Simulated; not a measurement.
# Si$_{2}$H$_{3}$BrF: single-point calculation

The run: single-point calculation of Si$_{2}$H$_{3}$BrF, multiplicity 2. Method and program: UHF, rpa/6-31G*.

Some settings of this run were made unusual or wrong on purpose. The geometry comes from this level: PBE0-D4/def2-TZVP.

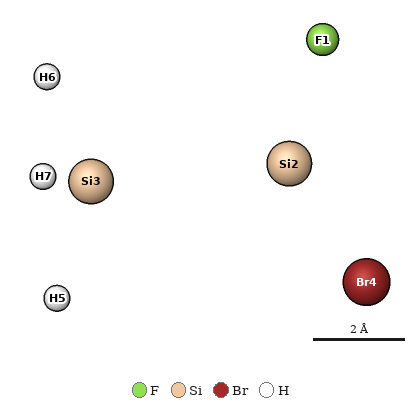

*The input geometry (ball-and-stick view, seen at a tilt; atoms are numbered from 1 in the order of the input). Sticks are drawn by distance; a stretched bond gets none, so the picture shows separate pieces.*

## Input file
```yaml
crystal:
  periodic: [false, false, false]
  atoms:
    - {symbol: F, position_ang: [-0.238564, -4.002322, 2.064124]}
    - {symbol: Si, position_ang: [-1.601051, -1.936997, 0.498646]}
    - {symbol: Si, position_ang: [0.848328, 1.758852, 0.213801]}
    - {symbol: Br, position_ang: [-3.302505, -3.092347, -2.503390]}
    - {symbol: H, position_ang: [-0.793203, 4.190344, -0.698714]}
    - {symbol: H, position_ang: [2.100299, 2.270000, 2.765779]}
    - {symbol: H, position_ang: [2.965889, 1.008832, -1.700691]}
basis:
  gaussian: {orbitals: "6-31G*", point_charges: [{charge: 0.50, position_ang: [4.281, 0.202, 0.186]}]}
magnetization: {spin_polarized: true, initial_magnetization: 1}
hamiltonian: {xc: {name: HF}}
correlation: {method: rpa}
accuracy: high
scf: {lower_state_search: light}
```

Machine: 4 threads of Intel Xeon, 15 GiB of memory available, shared host.

Launch command:
```bash
dft run in.yaml --threads 4 --pin off --events-out ev --progress --plain --max-ram 10444MiB
```

## Log
```
Functional definition: HF
  name "HF"
  cite "Fock, Z. Phys. 61, 126 (1930) doi:10.1007/BF01340294"
  parent pbe
  exchange = exact_x
  correlation = 0
1578 factors; integrals over basis functions are off by at most 4.1e-8 eV
mean field evaluation 1: about -88436.7880 eV, gradient 3.4e1 eV
mean field evaluation 2: about -88436.8096 eV, gradient 3.4e1 eV
mean field evaluation 4: about -88444.1822 eV, gradient 2.1e1 eV
mean field evaluation 8: about -88448.4385 eV, gradient 3.8e0 eV
mean field evaluation 16: about -88452.3946 eV, gradient 1.6e1 eV
mean field evaluation 32: about -88454.2356 eV, gradient 5.1e-7 eV
mean field evaluation 64: about -88451.4914 eV, gradient 3.6e0 eV
mean field evaluation 96: about -88453.9124 eV, gradient 2.9e0 eV
mean field evaluation 128: about -88452.4487 eV, gradient 9.6e0 eV
mean field evaluation 160: about -88454.1884 eV, gradient 2.3e-1 eV
mean field evaluation 192: about -88453.5296 eV, gradient 8.6e-1 eV
mean field evaluation 224: about -88454.0150 eV, gradient 4.3e-1 eV
mean field evaluation 256: about -88454.2302 eV, gradient 3.0e-8 eV
mean field evaluation 288: about -88454.2228 eV, gradient 5.1e-1 eV
mean field evaluation 320: about -88441.9696 eV, gradient 3.1e1 eV
mean field evaluation 352: about -88447.8038 eV, gradient 3.8e0 eV
mean field evaluation 384: about -88447.7654 eV, gradient 1.1e-2 eV
mean field evaluation 416: about -88449.7201 eV, gradient 4.0e0 eV
mean field -88454.23556896 eV, -3250.6332007251 hartree, gradient 3.4e-8 eV, S^2 4.307968; 16 other end points of the search recorded, 0 dependent functions left out
20 core orbitals not correlated: weight in the atoms' cores, before any rotation towards them, 1.000 or more for the frozen orbitals, at most 0.000 for the correlated occupied ones
reference -88454.23556896 eV, -3250.6332007251 hartree; 18, 17 occupied and 56, 57 virtual orbitals, 1578 factors
Total energy: -88469.33814849 eV, -3251.1882102858 hartree
```

## What the run reported

- outcome: converged
- total energy: −88469.3381 eV
- mean-field energy: −88454.2356 eV
- ⟨S²⟩: 4.308
- SCF solution under orbital rotations: stable
- wall time: 22 s (CPU time 81 s)
- peak memory: 0.59 GiB

## Diagnosis

The input was spoiled on purpose: the coordinates are scaled as if typed in the wrong unit. The program still converged, but the numbers can't be taken as results for the intended system. ⟨S²⟩ is 4.31 against 0.75 for a pure state: the solution is spin-contaminated.
